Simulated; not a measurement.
# TeO₂: crystal structure

TeO₂, tetragonal, space group P4₁2₁2 (No. 92); a = 4.996 Å and c = 7.656 Å. Cell and atoms were relaxed with PBE.

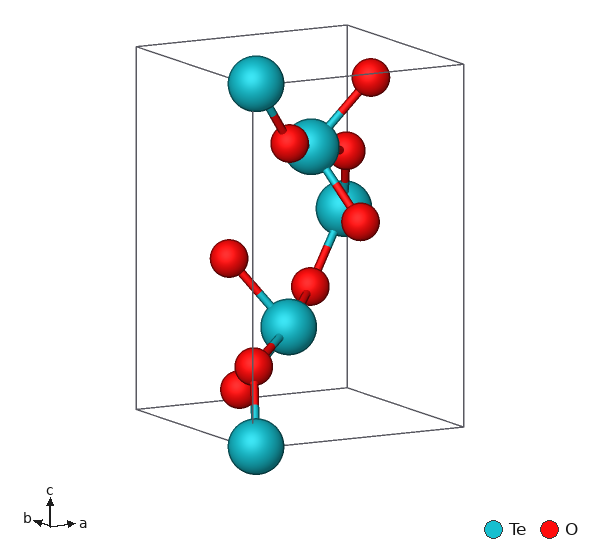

An atom on a face belongs half to this cell, one on an edge a quarter and one at a corner an eighth, since the neighbouring cells share it. That gives:

```
element      place  drawn  share of each  atoms
     Te  on a face      2            1/2      1
     Te     inside      3              1      3
      O     inside      8              1      8
```

So the cell holds 4 Te and 8 O, which is four formula units of TeO₂.

Its volume is 191.09 Å³ and the atoms in it weigh 638.39 u, so the density is 638.39 × 1.6605 / 191.09 = 5.55 g/cm³.

Run time: 64 s on 4 threads of Arm Neoverse V2, shared host (cell relaxation, PBE, TeO2, 12 atoms, k-mesh 4×4×4, cutoff 420 eV).
